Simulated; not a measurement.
# Na_i (6-fold void) in Na2WO4 (Fd-3m), charge −1

One charge state (−1) of a self-interstitial in Na2WO4 (Fd-3m), run in a cell of 56 host atoms with 1 Na put in.

Program: an electronic-structure code. Level of theory: plane-wave PAW DFT, PBEsol; relaxation and single points of a defect supercell at fixed charge in a uniform background. Results are calculated unless marked as measured.

## Step 1: The structure

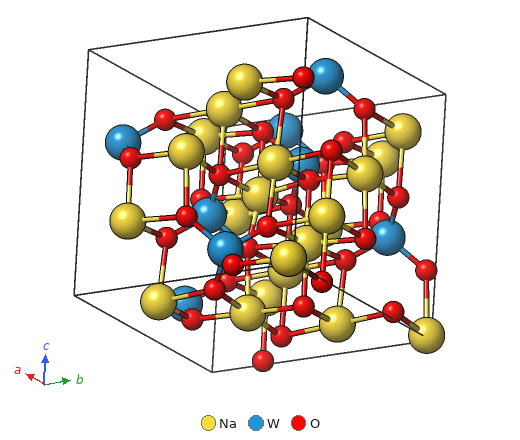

The starting structure, seen from a free direction (sodium yellow, tungsten blue, oxygen red). Some periodic images of atoms are drawn too.

The cell holds 57 atoms: 17 Na, 8 W and 32 O. Its edges and angles: a = 9.109 Å, b = 9.109 Å, c = 9.109 Å, α = 90.0°, β = 90.0°, γ = 90.0°. It derives from Na2WO4 (space group Fd-3m). Nearest the centre at fractional (0.625, 0.398, 0.352): Na57 at 0.00 Å, O31 at 1.99 Å, O52 at 1.99 Å, W19 at 1.99 Å, W24 at 1.99 Å, O39 at 2.20 Å, O53 at 2.20 Å, O47 at 2.39 Å. The cell carries charge −1.

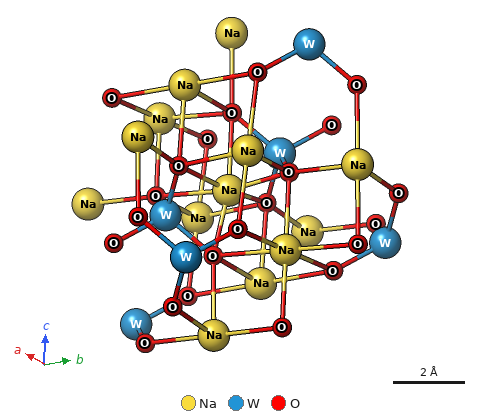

The atoms within 5 Å of the centre.

Known beforehand: the electronic dielectric constant, 2.87, and the static one, 6.09, from a response run on this crystal (DFPT, PBEsol) at that run's own cell.

The cell's shortest repeat is 9.1 Å.

The total moment is held at 2 μB.

## Step 2: Relaxing the atoms, PBEsol

Each atom starts 0.05 Å or so off its site in a random direction: a symmetric start keeps its symmetry, and would miss off-centre moves and Jahn–Teller distortions. Forces are taken at one point at (¼, ¼, ¼). The cell holds 1 electron more than the neutral one, with a uniform background that keeps it neutral on the whole. The moment is locked at 2 μB to get this spin state; other moments, where tried, are runs of their own.

The input, qm1_M2.relax/input.yaml:

```yaml
crystal:
  lattice:
    - [9.1091061, 0.0, 0.0]
    - [0.0, 9.1091061, 0.0]
    - [0.0, 0.0, 9.1091061]
  atoms:
    - { symbol: Na, position: [0.125, 0.375, 0.375] }
    - { symbol: Na, position: [0.125, 0.875, 0.875] }
    - { symbol: Na, position: [0.625, 0.375, 0.875] }
    - { symbol: Na, position: [0.625, 0.875, 0.375] }
    - { symbol: Na, position: [0.375, 0.125, 0.375] }
    - { symbol: Na, position: [0.375, 0.625, 0.875] }
    - { symbol: Na, position: [0.875, 0.125, 0.875] }
    - { symbol: Na, position: [0.875, 0.625, 0.375] }
    - { symbol: Na, position: [0.375, 0.375, 0.125] }
    - { symbol: Na, position: [0.375, 0.875, 0.625] }
    - { symbol: Na, position: [0.875, 0.375, 0.625] }
    - { symbol: Na, position: [0.875, 0.875, 0.125] }
    - { symbol: Na, position: [0.125, 0.125, 0.125] }
    - { symbol: Na, position: [0.125, 0.625, 0.625] }
    - { symbol: Na, position: [0.625, 0.125, 0.625] }
    - { symbol: Na, position: [0.625, 0.625, 0.125] }
    - { symbol: W, position: [0.25, 0.25, 0.75] }
    - { symbol: W, position: [0.25, 0.75, 0.25] }
    - { symbol: W, position: [0.75, 0.25, 0.25] }
    - { symbol: W, position: [0.75, 0.75, 0.75] }
    - { symbol: W, position: [0.0, 0.0, 0.5] }
    - { symbol: W, position: [0.0, 0.5, 0.0] }
    - { symbol: W, position: [0.5, 0.0, 0.0] }
    - { symbol: W, position: [0.5, 0.5, 0.5] }
    - { symbol: O, position: [0.36328797, 0.13671203, 0.63671203] }
    - { symbol: O, position: [0.36328797, 0.63671203, 0.13671203] }
    - { symbol: O, position: [0.86328797, 0.13671203, 0.13671203] }
    - { symbol: O, position: [0.86328797, 0.63671203, 0.63671203] }
    - { symbol: O, position: [0.13671203, 0.36328797, 0.63671203] }
    - { symbol: O, position: [0.13671203, 0.86328797, 0.13671203] }
    - { symbol: O, position: [0.63671203, 0.36328797, 0.13671203] }
    - { symbol: O, position: [0.63671203, 0.86328797, 0.63671203] }
    - { symbol: O, position: [0.13671203, 0.13671203, 0.86328797] }
    - { symbol: O, position: [0.13671203, 0.63671203, 0.36328797] }
    - { symbol: O, position: [0.63671203, 0.13671203, 0.36328797] }
    - { symbol: O, position: [0.63671203, 0.63671203, 0.86328797] }
    - { symbol: O, position: [0.36328797, 0.36328797, 0.86328797] }
    - { symbol: O, position: [0.36328797, 0.86328797, 0.36328797] }
    - { symbol: O, position: [0.86328797, 0.36328797, 0.36328797] }
    - { symbol: O, position: [0.86328797, 0.86328797, 0.86328797] }
    - { symbol: O, position: [0.38671203, 0.11328797, 0.11328797] }
    - { symbol: O, position: [0.38671203, 0.61328797, 0.61328797] }
    - { symbol: O, position: [0.88671203, 0.11328797, 0.61328797] }
    - { symbol: O, position: [0.88671203, 0.61328797, 0.11328797] }
    - { symbol: O, position: [0.11328797, 0.38671203, 0.11328797] }
    - { symbol: O, position: [0.11328797, 0.88671203, 0.61328797] }
    - { symbol: O, position: [0.61328797, 0.38671203, 0.61328797] }
    - { symbol: O, position: [0.61328797, 0.88671203, 0.11328797] }
    - { symbol: O, position: [0.11328797, 0.11328797, 0.38671203] }
    - { symbol: O, position: [0.11328797, 0.61328797, 0.88671203] }
    - { symbol: O, position: [0.61328797, 0.11328797, 0.88671203] }
    - { symbol: O, position: [0.61328797, 0.61328797, 0.38671203] }
    - { symbol: O, position: [0.38671203, 0.38671203, 0.38671203] }
    - { symbol: O, position: [0.38671203, 0.88671203, 0.88671203] }
    - { symbol: O, position: [0.88671203, 0.38671203, 0.88671203] }
    - { symbol: O, position: [0.88671203, 0.88671203, 0.38671203] }
  supercell: [1, 1, 1]
  defects:
    - { interstitial: { symbol: Na, position: [0.625, 0.398085, 0.351915] } }
total_charge: -1
basis:
  ecutwfc: 420
  xc_grid: 2
hamiltonian:
  xc: pbesol
kpoints:
  mp_grid: { grid: [1, 1, 1], shift: [0.25, 0.25, 0.25] }
magnetization:
  spin_polarized: true
  initial_magnetization: 2
  spin_locking: { lock_magnetization: hard }
scf:
  occupations: { method: fixed }
  max_iter: 100
output:
  forces: true
  charged_corrections: { epsilon: 2.87, static_epsilon: 6.09 }
relax:
  f_tol: 0.02
  max_steps: 80
  random_displacement: { amplitude: 0.05, seed: 3673 }
checkpoint:
  write: "../qm1_M2.relax.run"
  compress: false
  write_wavefunctions: true
  write_every: 100000
```

Command:

```console
dft run input.yaml --threads 4 --pin off --max-ram 7536MiB --backend cpu --events-out ev --progress --plain --runs-dir out
```

Numbers of over 12 decimals in the logs are rounded to 6 here.

Output:

```text
[... repeated set-up lines and file paths are left out, and long positions are rounded to six places ...]
Engine: dft, aarch64-unknown-linux-gnu
Pseudopotentials: kind: paw
Pseudopotential: Na, paw, valence charge 9, recommended cutoff 420 eV (normal), Na.paw
Pseudopotential: W, paw, valence charge 14, recommended cutoff 420 eV (normal), W.paw
Pseudopotential: O, paw, valence charge 6, recommended cutoff 420 eV (normal), O.paw
Functional definition: PBEsol
  exchange = pbesol_x
  correlation = pbesol_c
Crystal: 57 atoms, lattice volume = 755.835 Å³
Basis set: ecut = 420 eV, 14771 PW (Γ), exchange–correlation on 128×128×128 points (8 copies of the dense FFT grid, shifted against one another)
Bands: 287, of which v1, the nominal top of the filled ones, is band 229 counted from 1 (228 counted from 0)
Symmetry: 1 space group operations
k-points: 1
Non-local potential: Na, projectors of the file, l = 0: 3, l = 1: 2, l = 2: 1
Non-local potential: W, projectors of the file, l = 0: 3, l = 1: 2, l = 2: 2, l = 3: 1
Non-local potential: O, projectors of the file, l = 0: 2, l = 1: 2, l = 2: 1
PAW form: soft (Blöchl's): semilocal exchange-correlation on the pseudo side does not see the compensation charge
PAW frozen core: Na, regenerated for the run's functional, and the local potential with it (the file was generated under x = pbe(κ = 0.804, μ = 0.219515), c = pbe(β = 0.066725))
PAW frozen core: W, regenerated for the run's functional, and the local potential with it (the file was generated under x = pbe(κ = 0.804, μ = 0.219515), c = pbe(β = 0.066725))
PAW frozen core: O, regenerated for the run's functional, and the local potential with it (the file was generated under x = pbe(κ = 0.804, μ = 0.219515), c = pbe(β = 0.066725))
PAW one-centre angular grid: Na, 110 points (default); XC on 64 Gauss nodes
PAW one-centre angular grid: W, 590 points (default); XC on 64 Gauss nodes
PAW one-centre angular grid: O, 110 points (default); XC on 64 Gauss nodes
Initial density: superposition of atomic densities (chi_scale 0.1, normalization cell, long waves kept (reshape's long-wave potential 0.42 eV rms))
Starting moments: Σ|m| = 2 μB on 57 of 57 sites
Initial wavefunctions: pseudopotential atomic-orbital guess
Functional: x = pbesol(κ = 0.804, μ = 0.123457), c = pbesol(β = 0.046)
SCF iter   1: F=—  HF=-125160.630919 eV  |F-HF|=—  |Δ(HF+E_count)|=         —  Δρ=5.51e-2 (↑5.21e-2 ↓5.51e-2)  dr2=1.68e2  dr2_m=3.11e-1  M=2.000 μB ∫|m|=2.013 μB  β_m=0.30  ethr=3.10e-3  ⟨swp⟩=5.0  Hψ=1686  notcnv=0  defer=102
preconditioner: auto → Resta (q_TF=auto, 2.510 Å⁻¹)  ε∞=3.9  [insulator: Δε(μ)=0.110 eV  Ē_g=12.469 eV  n_scr=202 (ndim 8)  ℏωp=21.2 eV  f_vac=0.000  ε∞_Penn≈3.9]
spin=Collinear: Resta preconditioning applied to the charge; magnetization (m = ρ↑ − ρ↓) channel mixes plain (no charge-response kernel on spin).
SCF iter   2: F=—  HF=-125127.483579 eV  |F-HF|=—  |Δ(HF+E_count)|=    3.31e1  Δρ=3.18e-2 (↑3.15e-2 ↓3.18e-2)  dr2=5.40e1  dr2_m=4.19e-1  M=2.000 μB ∫|m|=2.059 μB  β_m=0.45  ethr=3.10e-3  ⟨swp⟩=3.0  Hψ=996  notcnv=0  defer=105
SCF iter   3: F=—  HF=-125114.927896 eV  |F-HF|=—  |Δ(HF+E_count)|=    1.26e1  Δρ=2.67e-2 (↑2.67e-2 ↓1.16e-2)  dr2=2.19e1  dr2_m=9.54e-1  M=2.000 μB ∫|m|=2.154 μB  β_m=0.47  ethr=3.10e-3  ⟨swp⟩=4.0  Hψ=1566  notcnv=0  defer=102
SCF iter   4: F=—  HF=-125112.529086 eV  |F-HF|=—  |Δ(HF+E_count)|=    2.40e0  Δρ=2.17e-2 (↑2.17e-2 ↓7.74e-3)  dr2=1.21e1  dr2_m=6.65e-1  M=2.000 μB ∫|m|=2.197 μB  β_m=0.50  ethr=3.10e-3  ⟨swp⟩=3.0  Hψ=1292  notcnv=0  defer=107
SCF iter   5: F=—  HF=-125111.919697 eV  |F-HF|=—  |Δ(HF+E_count)|=   6.09e-1  Δρ=1.73e-2 (↑1.73e-2 ↓5.58e-3)  dr2=9.30e0  dr2_m=4.29e-1  M=2.000 μB ∫|m|=2.145 μB  β_m=0.45  ethr=2.65e-3  ⟨swp⟩=3.5  Hψ=1000  notcnv=0  defer=103
SCF iter   6: F=—  HF=-125111.065888 eV  |F-HF|=—  |Δ(HF+E_count)|=   8.54e-1  Δρ=1.67e-2 (↑1.67e-2 ↓2.85e-3)  dr2=6.91e0  dr2_m=4.60e-1  M=2.000 μB ∫|m|=2.214 μB  β_m=0.71  ethr=2.03e-3  ⟨swp⟩=2.0  Hψ=922  notcnv=0  defer=110
SCF iter   7: F=—  HF=-125111.092160 eV  |F-HF|=—  |Δ(HF+E_count)|=   2.63e-2  Δρ=1.54e-2 (↑1.54e-2 ↓2.84e-3)  dr2=6.56e0  dr2_m=3.76e-1  M=2.000 μB ∫|m|=2.154 μB  β_m=0.59  ethr=1.51e-3  ⟨swp⟩=3.5  Hψ=965  notcnv=0  defer=103
SCF iter   8: F=—  HF=-125110.962692 eV  |F-HF|=—  |Δ(HF+E_count)|=   1.29e-1  Δρ=1.40e-2 (↑1.40e-2 ↓1.71e-3)  dr2=4.97e0  dr2_m=3.30e-1  M=2.000 μB ∫|m|=2.170 μB  β_m=0.53  ethr=1.43e-3  ⟨swp⟩=2.0  Hψ=492  notcnv=0  defer=110
SCF iter   9: F=—  HF=-125110.827527 eV  |F-HF|=—  |Δ(HF+E_count)|=   1.35e-1  Δρ=1.01e-2 (↑1.01e-2 ↓1.03e-3)  dr2=2.55e0  dr2_m=1.72e-1  M=2.000 μB ∫|m|=2.119 μB  β_m=0.68  ethr=1.09e-3  ⟨swp⟩=1.0  Hψ=549  notcnv=0  defer=103
SCF iter  10: F=—  HF=-125110.884875 eV  |F-HF|=—  |Δ(HF+E_count)|=   5.73e-2  Δρ=1.50e-2 (↑1.50e-2 ↓8.02e-4)  dr2=5.58e0  dr2_m=3.91e-1  M=2.000 μB ∫|m|=2.185 μB  β_m=0.53  ethr=5.57e-4  ⟨swp⟩=1.5  Hψ=562  notcnv=0  defer=100
SCF iter  11: F=—  HF=-125110.861521 eV  |F-HF|=—  |Δ(HF+E_count)|=   2.34e-2  Δρ=1.42e-2 (↑1.42e-2 ↓1.03e-3)  dr2=4.21e0  dr2_m=3.47e-1  M=2.000 μB ∫|m|=2.166 μB  β_m=0.40  ethr=5.57e-4  ⟨swp⟩=1.0  Hψ=488  notcnv=0  defer=92
SCF iter  12: F=—  HF=-125110.809260 eV  |F-HF|=—  |Δ(HF+E_count)|=   5.23e-2  Δρ=1.22e-2 (↑1.22e-2 ↓5.05e-4)  dr2=3.65e0  dr2_m=2.54e-1  M=2.000 μB ∫|m|=2.129 μB  β_m=0.37  ethr=5.57e-4  ⟨swp⟩=1.5  Hψ=568  notcnv=0  defer=88
SCF iter  13: F=—  HF=-125110.747588 eV  |F-HF|=—  |Δ(HF+E_count)|=   6.17e-2  Δρ=4.14e-3 (↑4.14e-3 ↓3.33e-4)  dr2=2.58e-1  dr2_m=3.02e-2  M=2.000 μB ∫|m|=2.078 μB  β_m=0.38  ethr=5.57e-4  ⟨swp⟩=1.0  Hψ=490  notcnv=0  defer=87
SCF iter  14: F=—  HF=-125110.739771 eV  |F-HF|=—  |Δ(HF+E_count)|=   7.82e-3  Δρ=3.85e-3 (↑3.85e-3 ↓4.21e-4)  dr2=2.90e-1  dr2_m=2.53e-2  M=2.000 μB ∫|m|=2.077 μB  β_m=0.45  ethr=5.64e-5  ⟨swp⟩=2.0  Hψ=494  notcnv=0  defer=112
SCF iter  15: F=—  HF=-125110.737115 eV  |F-HF|=—  |Δ(HF+E_count)|=   2.66e-3  Δρ=1.58e-3 (↑1.58e-3 ↓2.95e-4)  dr2=4.54e-2  dr2_m=4.12e-3  M=2.000 μB ∫|m|=2.071 μB  β_m=0.42  ethr=5.64e-5  ⟨swp⟩=2.0  Hψ=648  notcnv=0  defer=112
SCF iter  16: F=—  HF=-125110.735091 eV  |F-HF|=—  |Δ(HF+E_count)|=   2.02e-3  Δρ=1.05e-3 (↑1.05e-3 ↓1.42e-4)  dr2=1.98e-2  dr2_m=1.95e-3  M=2.000 μB ∫|m|=2.070 μB  β_m=0.47  ethr=9.91e-6  ⟨swp⟩=2.0  Hψ=589  notcnv=0  defer=112
SCF iter  17: F=—  HF=-125110.735485 eV  |F-HF|=—  |Δ(HF+E_count)|=   3.94e-4  Δρ=1.63e-3 (↑1.63e-3 ↓8.88e-5)  dr2=5.52e-2  dr2_m=4.59e-3  M=2.000 μB ∫|m|=2.070 μB  β_m=0.39  ethr=4.33e-6  ⟨swp⟩=2.0  Hψ=695  notcnv=0  defer=108  recentre
[...]
relax step   4: F+E_penalty+E_count = -125116.25682581 eV  Δ(F+E_penalty+E_count) = -4.770e-1 eV  max|allowed force component| = 6.830e-1 eV/Å  Δτ_max = 0.1936 Å  (8 SCF iters, dr2 threshold 1.00e-4 eV, accepted)
relax step   5: F+E_penalty+E_count = -125116.34596153 eV  Δ(F+E_penalty+E_count) = -8.914e-2 eV  max|allowed force component| = 4.312e-1 eV/Å  Δτ_max = 0.1048 Å  (7 SCF iters, dr2 threshold 6.80e-5 eV, accepted)
relax step   6: F+E_penalty+E_count = -125116.38039424 eV  Δ(F+E_penalty+E_count) = -3.443e-2 eV  max|allowed force component| = 1.207e-1 eV/Å  Δτ_max = 0.0271 Å  (6 SCF iters, dr2 threshold 2.71e-5 eV, accepted)
relax step   7: F+E_penalty+E_count = -125116.39231197 eV  Δ(F+E_penalty+E_count) = -1.192e-2 eV  max|allowed force component| = 7.101e-2 eV/Å  Δτ_max = 0.0542 Å  (7 SCF iters, dr2 threshold 1.14e-6 eV, accepted)
relax step   8: F+E_penalty+E_count = -125116.39908390 eV  Δ(F+E_penalty+E_count) = -6.772e-3 eV  max|allowed force component| = 9.335e-2 eV/Å  Δτ_max = 0.0477 Å  (9 SCF iters, accepted)
relax step   9: F+E_penalty+E_count = -125116.40684617 eV  Δ(F+E_penalty+E_count) = -7.762e-3 eV  max|allowed force component| = 7.620e-2 eV/Å  Δτ_max = 0.0939 Å  (7 SCF iters, dr2 threshold 3.01e-6 eV, accepted)
relax step  10: F+E_penalty+E_count = -125116.40917043 eV  Δ(F+E_penalty+E_count) = -2.324e-3 eV  max|allowed force component| = 6.147e-2 eV/Å  Δτ_max = 0.0380 Å  (7 SCF iters, dr2 threshold 3.87e-6 eV, accepted)
relax step  11: F+E_penalty+E_count = -125116.41009801 eV  Δ(F+E_penalty+E_count) = -9.276e-4 eV  max|allowed force component| = 4.736e-2 eV/Å  Δτ_max = 0.0241 Å  (7 SCF iters, dr2 threshold 2.46e-6 eV, accepted)
relax step  12: F+E_penalty+E_count = -125116.41060958 eV  Δ(F+E_penalty+E_count) = -5.116e-4 eV  max|allowed force component| = 1.964e-2 eV/Å  Δτ_max = 0.0074 Å  (6 SCF iters, dr2 threshold 1.33e-6 eV, accepted)
iter 1 solved again at ethr=5.00e-11 eV; its pass at ethr=3.10e-3 eV (dr2=2.29e-7 eV) is discarded
SCF iter   1: F=—  HF=-125116.410610 eV  |F-HF|=—  |Δ(HF+E_count)|=         —  Δρ=2.94e-6 (↑2.94e-6 ↓2.79e-6)  dr2=2.30e-7  dr2_m=2.62e-9  M=2.000 μB ∫|m|=2.159 μB  β_m=0.30  ethr=5.00e-11  ⟨swp⟩=1.0  Hψ=1400  notcnv=0  defer=87
iter 2 did not close the SCF: its close was put off for a magnetic moment that had not settled (scf_convergence_deferred on its scf_iter line)
SCF iter   2: F=-125116.410610 eV  HF=-125116.410610 eV  |F-HF|=2.27e-8  |Δ(HF+E_count)|=   1.24e-8  Δρ=1.39e-6 (↑1.39e-6 ↓1.30e-6)  dr2=4.98e-8  dr2_m=1.49e-9  M=2.000 μB ∫|m|=2.159 μB  β_m=0.37  ethr=2.18e-11  ⟨swp⟩=2.0  Hψ=1499  notcnv=0
SCF iter   3: F=-125116.410610 eV  HF=-125116.410610 eV  |F-HF|=1.29e-8  |Δ(HF+E_count)|=   1.63e-8  Δρ=8.66e-7 (↑8.66e-7 ↓8.19e-7)  dr2=2.29e-8  dr2_m=6.22e-10  M=2.000 μB ∫|m|=2.159 μB  ethr=1.09e-11  ⟨swp⟩=2.0  Hψ=1508  notcnv=0
SCF 13 converged in 3 iterations: F = -125116.410610 eV  dr2 = 2.29e-8
relax step  13: F+E_penalty+E_count = -125116.41060971 eV  Δ(F+E_penalty+E_count) = -1.245e-7 eV  max|allowed force component| = 1.961e-2 eV/Å  Δτ_max = 0.0000 Å  (3 SCF iters, accepted)
NSCF: frozen V_eff on 1 k-points
the band table was solved once a step of the walk had ended and its energy, with any forces and stress, was formed, with the checks that follow a solve (2201 applications of the Hamiltonian). They found nothing against the state; [...]
SCF converged after 3 iterations
Magnetization: 2.0000 μB (230.0000 up, 228.0000 down)
Absolute magnetization: 2.1633 μB (∫|ρ↑−ρ↓|, with the PAW one-centre terms)
Spin contamination: 0.0046 ħ² per cell (⟨S²⟩ above its minimum at these occupations)
Per-site moments (μB) at R_I (Å): [(-0.000183769, 0.982996), (0.000190558, 0.983769), (7.974869550411685e-5, 0.943751), [... 54 left out ...]
Free energy (F): -125116.410610 eV
Harris-Foulkes:  -125116.410610 eV  (|F-HF|=1.29e-8)
Internal energy: -125116.410610 eV  (E = F + TS)
E sigma→0 (E₀):  -125116.410610 eV
Fermi energy:    9.070420 (↑ 9.070420, ↓ 5.567221) eV
--- Per-component energies (eV) ---
  E_band       = -5864.866563
  E_kinetic    = 11238.464062
  E_local      = -40996.407548  (includes V_loc(G=0)·N_el)
  E_nonlocal   = 3543.501054
  E_hartree    = 14447.862320
  E_xc         = -5101.262612
  E_vxc        = -5736.292761  (∫ρ·V_xc dr)
  E_paw        = -76666.301139  (= ΣΔE_a)
  E_vpaw       = -2809.933427  (= ΣTr[D̂ρ^β])
  E_aug_tail   = 0.078162  (compensation charges beyond the density's cutoff)
  E_ewald      = -31586.178255
  E_core_change = 3.833345  (= ΣΔE_core)
  E_smearing   = -0.000000  (= −TS)
  E_closure    = -0.000000  (closes the sum)
  E_deformation_potential = -14.543803  (in the stress; not in F)
  Σ components = -125116.410610   (vs F -125116.410610, Δ=0.00e0)
--- Forces (eV/Å), atoms counted from 1 ---
  atom   1  Na    -0.00046521    -0.00021173    -0.00011966
  atom   2  Na    -0.00230040    -0.00095089    -0.00091153
  [... 13 atoms left out ...]
  atom  16  Na     0.00018513    -0.00389740    -0.00002081
  [... 2 atoms left out ...]
  atom  19  W     -0.01200422     0.01882563     0.01723602
  [... 4 atoms left out ...]
  atom  24  W      0.00855411    -0.00191399    -0.00643499
  [... 6 atoms left out ...]
  atom  31  O      0.00969457    -0.00314035     0.00152151
  [... 3 atoms left out ...]
  atom  35  O      0.01578933    -0.00423298    -0.01961297
  [... 3 atoms left out ...]
  atom  39  O     -0.00885543    -0.00076681    -0.00361933
  [... 7 atoms left out ...]
  atom  47  O     -0.00349854     0.00420599     0.00642214
  [... 4 atoms left out ...]
  atom  52  O     -0.00512973     0.00360204    -0.00328926
  atom  53  O      0.00046634    -0.00314261    -0.00817953
  [... 3 atoms left out ...]
  atom  57  Na    -0.00158546    -0.00377940     0.00624538
  max |Σ_I F_I| component: 1.11e-4 eV/Å
--- Charged-cell corrections in eV (Makov–Payne, q = -1.000 e, ε = 6.090) ---
  F (periodic)     = -125116.410610  (uncorrected; the corrections below are reported, never added to it)
  E_corr1          = +0.368242  (monopole, q²α_M/2εL)
  F Makov-Payne    = -125116.042367  (F + E_corr1; no measured alignment; for a localised charge, not one spread in a band: unchecked)
  no potential alignment in this run, which stands beside a crystal: run the host's input off dft write-host-input, and read the two finished runs by dft place-levels (neither reads a slab, a wire or a sheet, whose cell leaves a vacuum)
--- Band table (eV) ---
  k-point 0 ↑: bands = ["-68.4074", "-68.4062", "-68.3849", "-68.3835", [... 279 left out ...] "14.8204", "14.8715", "14.9556", "15.0257"]
  k-point 0 ↓: bands = ["-68.4024", "-68.4014", "-68.3804", "-68.3790", [... 279 left out ...] "14.8787", "14.9204", "14.9928", "15.0566"]
--- Relaxed structure (13 steps of the walk, 13 accepted, 0 SCFs on fresh bases) ---
  F+E_penalty+E_count = -125116.41060971 eV   max|allowed force component| = 1.961e-2 eV/Å
  atoms:
    - { symbol: Na, position: [0.125380, 0.374024, 0.375516] }
    - { symbol: Na, position: [0.125577, 0.876981, 0.872893] }
    [... 13 atoms left out ...]
    - { symbol: Na, position: [0.625379, 0.628641, 0.121098] }
    [... 2 atoms left out ...]
    - { symbol: W, position: [0.781494, 0.200838, 0.232877] }
    [... 4 atoms left out ...]
    - { symbol: W, position: [0.468979, 0.516546, 0.548705] }
    [... 6 atoms left out ...]
    - { symbol: O, position: [0.679238, 0.344132, 0.127547] }
    [... 3 atoms left out ...]
    - { symbol: O, position: [0.648800, 0.118625, 0.356102] }
    [... 3 atoms left out ...]
    - { symbol: O, position: [0.865917, 0.351024, 0.348006] }
    [... 7 atoms left out ...]
    - { symbol: O, position: [0.601955, 0.393824, 0.631013] }
    [... 4 atoms left out ...]
    - { symbol: O, position: [0.571072, 0.622005, 0.405475] }
    - { symbol: O, position: [0.384814, 0.401338, 0.398517] }
    [... 3 atoms left out ...]
    - { symbol: Na, position: [0.625450, 0.398887, 0.350792] }
```

Wall time 4 min (4 threads of Arm Neoverse V2, shared host); peak memory 2.5 GiB; 16 min of CPU time.

(Continued in part 2 of 2.)

[Logs are printed without paths, hosts, clocks, repeated set-up lines and the standing remarks that a program may print on its own settings, such as how far it seeks lower states.]

[Hosts, paths, dates, database ids (printed as entryN), source tags and the programs' standing remarks are cut or masked in the printed files.]

[A defect's name tells the site on which it was built; relaxed atoms can leave that site.]

[For some hosts the program warned that the k-mesh of the response run may be too coarse for force constants and the static dielectric constant; such warnings are not shown here.]
